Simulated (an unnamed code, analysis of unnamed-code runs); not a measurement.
# monolayer RhCl3 with a C adatom (hollow): binding, spin and levels, part 3 of 3

Question: how strongly does the C adatom (hollow) bind to monolayer RhCl3, in which spin state, and does it put states into the gap? Model: a cell of 32 host atoms with 1 C put in, with vacuum above and below.

unnamed code; plane-wave PAW DFT, PBE; supercells relaxed in a periodic cell with vacuum, the primitive cell and the final single points with the Coulomb interaction cut along the normal.

So far, gap on the k-mesh (eV): step 4 (band edges against the vacuum level) 1.65.

### 6. Energies and states on the vacuum scale

Level of this step: plane-wave PAW DFT, PBE, Coulomb cut-off along the normal; single point of a defect in a monolayer on the structure relaxed with PBE (unnamed code).

Single points with the cut-off give energies without the images along the normal, and levels against the vacuum; the images in the plane remain.

The cell differs from the one that the last finished run ended in (c 22.000 → 37.000 Å).

q0.point.pbe/input.yaml reads:

```yaml
crystal:
  lattice:
    - [12.14867656, -0.00349951, 0.0]
    - [-6.07232548, 10.52222494, 0.0]
    - [0.0, 0.0, 37.0]
  atoms:
    - { symbol: Rh, position: [0.33981007, 0.00497599, 0.49723068] }
    - { symbol: Rh, position: [0.00083789, 0.33200543, 0.49745145] }
[... 1 atom line left out ...]
    - { symbol: Cl, position: [0.21330599, 0.3839158, 0.54974762] }
    - { symbol: Cl, position: [0.34639396, 0.16573128, 0.5349264] }
[... 3 atom lines left out ...]
    - { symbol: Rh, position: [0.3398945, 0.51737127, 0.50007734] }
[... 8 atom lines left out ...]
    - { symbol: Rh, position: [0.50374577, 0.34007223, 0.5016237] }
    - { symbol: Cl, position: [0.47776517, 0.47778155, 0.54608898] }
[... 13 atom lines left out ...]
    - { symbol: C, position: [0.34138072, 0.37375925, 0.57317191] }
  periodic: [true, true, false]
basis:
  ecutwfc: 420
  xc_grid: 2
hamiltonian:
  xc: pbe
kpoints:
  mp_grid: { grid: [1, 1, 1] }
scf:
  occupations: { method: fermi_dirac, width: 0.01 }
  max_iter: 60
output:
  forces: true
  eigenvalues: true
  eigenstates: { localisation: true }
  populations: true
  band_densities: [{ bands: [v1, v1] }, { bands: [c1, c1] }]
  write_density: true
  write_potential: true
  volumetric_format: npy
checkpoint:
  write: "../q0.point.pbe.run"
  compress: false
  write_wavefunctions: false
  write_every: 100000
```

On the command line:

```sh
$ dft run input.yaml --threads 4 --pin off --max-ram 15073MiB --backend cpu --events-out ev --progress --plain --runs-dir out
```

Numbers of over 12 decimals in the logs are rounded to 6 here.

The log of the run:

```text
[...]
Crystal: 33 atoms, lattice volume = 4728.965 Å³
Basis set: ecut = 420 eV, 92321 PW (Γ), exchange–correlation on 180×180×500 points (8 copies of the dense FFT grid, shifted against one another)
Bands: 187, of which v1, the nominal top of the filled ones, is band 154 counted from 1 (153 counted from 0)
Symmetry: 1 space group operations
[...]
k-points: 1
[...]
SCF iter   1: F=—  HF=-77395.921742 eV  |F-HF|=—  |Δ(HF+E_count)|=         —  Δρ=2.90e-3  dr2=5.41e-1  ethr=1.77e-3  ⟨swp⟩=10.0  Hψ=947  notcnv=0  defer=17
[...]
SCF iter  17: F=-77395.861754 eV  HF=-77395.861754 eV  |F-HF|=5.14e-8  |Δ(HF+E_count)|=   6.74e-8  Δρ=9.04e-7  dr2=3.51e-8  ethr=3.25e-11  ⟨swp⟩=100.0  Hψ=2698  notcnv=0
SCF 1 converged in 17 iterations: F = -77395.861754 eV  dr2 = 3.51e-8
[...]
WARN: The output density's exchange-correlation potential varies sharply where the density is thin. Do not read a vacuum level from v_tot or v_xc, or from such a field of the output density. [...]
SCF converged after 17 iterations
Free energy (F): -77395.861754 eV
[...]
Internal energy: -77395.861743 eV  (E = F + TS)
E sigma→0 (E₀):  -77395.861749 eV
Entropy (-TS):   -0.000011 eV (-0.000 meV/atom)
Fermi energy:    -5.662322 eV
[...]
--- Forces (eV/Å), atoms counted from 1 ---
  atom   1  Rh     0.00198667    -0.00924066     0.00113403
  atom   2  Rh     0.00257706     0.01309021    -0.00190647
  [... 1 atom left out ...]
  atom   4  Cl     0.00694378    -0.01061134     0.01275030
  atom   5  Cl    -0.00005956     0.00282541     0.00226671
  atom   6  Cl    -0.00115198     0.00547412     0.00162903
  [... 2 atoms left out ...]
  atom   9  Rh     0.00118906     0.00847102    -0.01354492
  [... 1 atom left out ...]
  atom  11  Cl     0.00055841    -0.00154861    -0.00062758
  [... 1 atom left out ...]
  atom  13  Cl     0.00006194    -0.00108641    -0.00309938
  [... 4 atoms left out ...]
  atom  18  Rh     0.00576419     0.00284741    -0.00800995
  atom  19  Cl     0.00183942     0.00908432    -0.00255933
  atom  20  Cl     0.00191767    -0.00242372     0.00441046
  [... 12 atoms left out ...]
  atom  33  C     -0.00677615    -0.00518108     0.00276613
  max |Σ_I F_I| component: 5.10e-5 eV/Å
--- Band table (eV) ---
[...]
° read free of the cell's end (the report's vacuum.weakly_bound_levels)
--- Löwdin populations: 33 sites ---
  site symbol       q [e]
     0     Rh     16.3454
     1     Rh     16.4462
  [... 1 atom left out ...]
     3     Cl      6.8082
     4     Cl      7.1579
     5     Cl      7.1799
  [... 2 atoms left out ...]
     8     Rh     16.4071
  [... 1 atom left out ...]
    10     Cl      7.1700
  [... 1 atom left out ...]
    12     Cl      7.1677
  [... 4 atoms left out ...]
    17     Rh     16.4041
    18     Cl      6.7386
    19     Cl      7.1773
  [... 12 atoms left out ...]
    32      C      4.2580
  spilling = 0.005079 (of n_electrons = 308.000000)
--- Band densities, each state counted as filled ---
  window                                       electrons  max residual (eV)  cut levels
  bands: [v1, v1]                               2.000000             3.1e-9           0
  bands: [c1, c1]                               2.000000             4.5e-5           0
```

The job ended after 54 s (4 threads of Arm Neoverse V1, shared host; peak memory 3.7 GiB).

With the cut-off the largest force on the relaxed structure is 0.018 eV/Å, so the structure stays at rest.

From eigenstates.tsv, first k-point; energies on the run's zero. The participation number counts the atoms that a state is spread over, of 33; bands count from 0.

| spin | band | energy (eV) | occupation | participation | largest share on | share |
| --- | --- | --- | --- | --- | --- | --- |
| both | 148 | -6.669 | 2.00 | 13.6 | Rh18 | 0.13 |
| both | 149 | -6.602 | 2.00 | 12.4 | Rh2 | 0.18 |
| both | 150 | -6.555 | 2.00 | 7.9 | Rh2 | 0.28 |
| both | 151 | -6.523 | 2.00 | 12.0 | Rh2 | 0.19 |
| both | 152 | -6.464 | 2.00 | 7.5 | Rh2 | 0.33 |
| both | 153 | -5.769 | 2.00 | 7.9 | Rh2 | 0.23 |
| both | 154 | -5.556 | 0.00 | 9.4 | Rh9 | 0.18 |
| both | 155 | -5.383 | 0.00 | 6.1 | Rh9 | 0.29 |
| both | 156 | -5.013 | 0.00 | 4.9 | Rh9 | 0.41 |
| both | 157 | -4.873 | 0.00 | 10.8 | Rh26 | 0.22 |
| both | 158 | -4.843 | 0.00 | 8.1 | Rh26 | 0.29 |

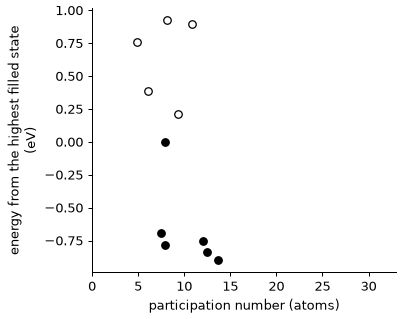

States next to the filling edge at the first k-point: energy against spread. Filled marks are occupied, open marks empty.

Under PBE at the zone centre alone, the highest filled state is spread over 8 of 33 atoms, and the lowest empty one, 0.21 eV above it, is spread over 9 of 33 atoms.

Löwdin populations of the atoms near the centre, and their excess over far atoms of the same element, which can also hold differences between inequivalent host sites (the log counts sites from 0):

| atom | distance from the centre (Å) | electrons | excess |
| --- | --- | --- | --- |
| C33 | 0.54 | 4.258 | - |
| Cl19 | 1.89 | 6.739 | -0.435 |
| Cl4 | 1.93 | 6.808 | -0.366 |
| Cl5 | 2.40 | 7.158 | -0.016 |
| Rh18 | 3.11 | 16.404 | 0.074 |
| Rh9 | 3.26 | 16.407 | 0.077 |
| Cl6 | 3.62 | 7.180 | 0.006 |
| Cl20 | 4.17 | 7.177 | 0.003 |

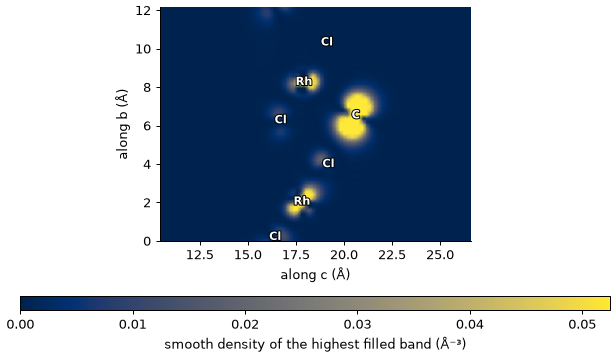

Smooth density of the highest filled band in the cb plane at fractional x = 0.333, through the centre, with atoms of Rh and Cl and C within 0.45 Å of it. The far vacuum is left out of the map.

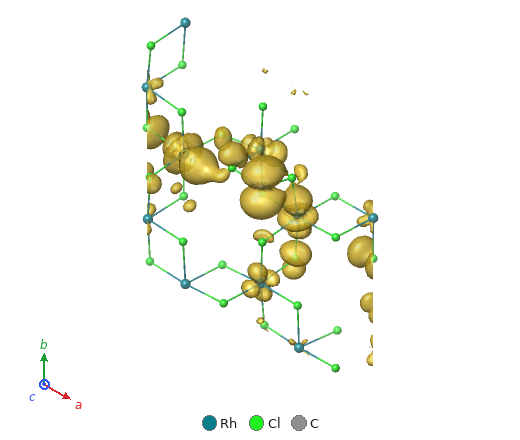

Surface of smooth density of the highest filled band = 0.013 Å⁻³, which holds about 70 % of the integral of its size.

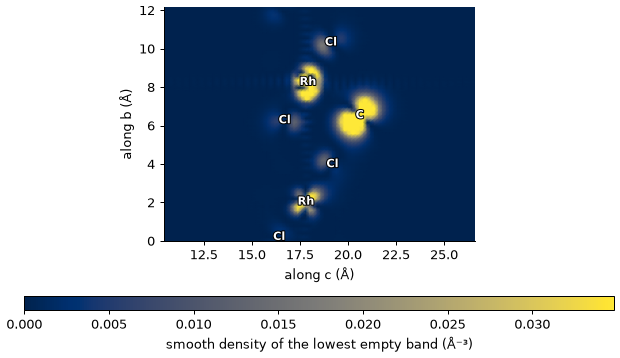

Smooth density of the lowest empty band in the cb plane at fractional x = 0.333, through the centre, with atoms of Rh and Cl and C within 0.45 Å of it. The far vacuum is left out of the map.

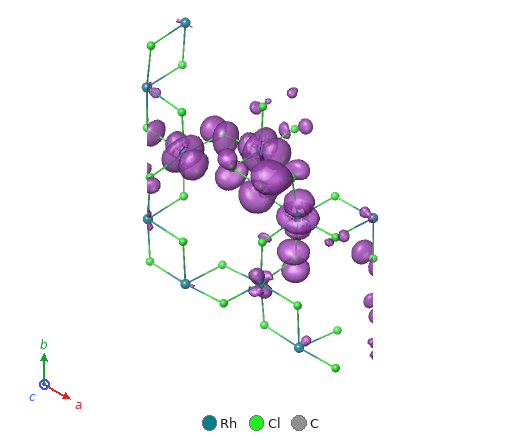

Surface of smooth density of the lowest empty band = 0.013 Å⁻³, which holds about 70 % of the integral of its size.

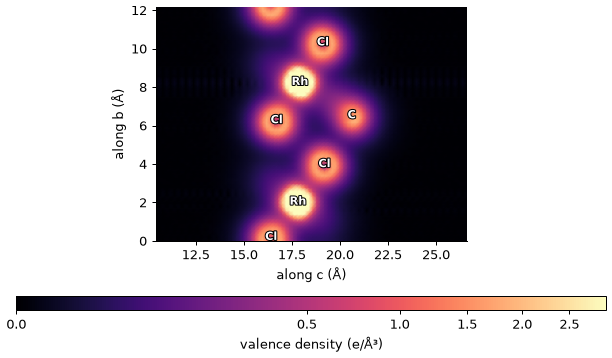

Valence density in the cb plane at fractional x = 0.333, through the centre, with atoms of Rh and Cl and C within 0.45 Å of it. It is the smooth field of the valence electrons, not physical close to the nuclei. The colour scale is stretched toward low values. The far vacuum is left out of the map.

Formation energy from total energies, with C (diamond) as references:

| total moment (μB) | formation energy (eV) |
| --- | --- |
| 0 | 6.55 |

Levels in the gap that spread over about a quarter of the atoms at most (wider ones, and those within about 0.1 eV of an edge, are left out):

| spin | occupation | above the perfect sheet's valence top (eV) | atoms it spreads over |
| --- | --- | --- | --- |
| both | 2.00 | 0.10 | 7.5 |
| both | 2.00 | 0.80 | 7.9 |
| both | 0.00 | 1.01 | 9.4 |
| both | 0.00 | 1.18 | 6.1 |

### 7. Results

| Item | Value |
| --- | --- |
| valence top of the perfect sheet below vacuum | 6.57 eV |
| gap of the perfect sheet (PBE) | 1.65 eV |
| largest displacement, common shift taken out | 0.70 Å |
| height of the adatom over the sheet's highest atom | 0.87 Å |
| shortest bond of the adatom | Cl 1.80 Å |
| formation energy, elements as references (PBE) | 6.55 eV |
| moment of the lowest state among those obtained | 0 μB |
| levels over 0.1 eV inside the gap, on about a quarter of the atoms or fewer | 4 |

What this shows: Under PBE the neutral adatom costs 6.55 eV against the perfect sheet and the elements' reference phases, without spin polarisation, the only state obtained. A positive value against the bulk element means that adatoms would rather gather into the element's own phase than spread over the sheet. 4 localised Kohn–Sham levels lie inside the gap, counting those on about a quarter of the atoms or fewer and clear of the band edges; the highest filled one is 0.80 eV above the valence top; the lowest empty one is 0.63 eV below the conduction bottom. Keep in mind: the images lie 12.1 Å apart in the plane; semilocal functionals make the gap too small and spread bound carriers; Kohn–Sham levels are not transition levels, and excitons, strong in sheets, are left out; a free-standing sheet, no substrate.

[Logs are printed without paths, hosts, clocks, repeated set-up lines and the standing remarks that a program may print on its own settings, such as how far it seeks lower states.]

[Hosts, paths, dates, database ids (printed as entryN), source tags and the programs' standing remarks are cut or masked in the printed files.]

[Maps of the electrostatic potential energy from the unnamed code leave out the sawtooth potential of an applied field or a dipole correction, so their vacuum need not be flat.]
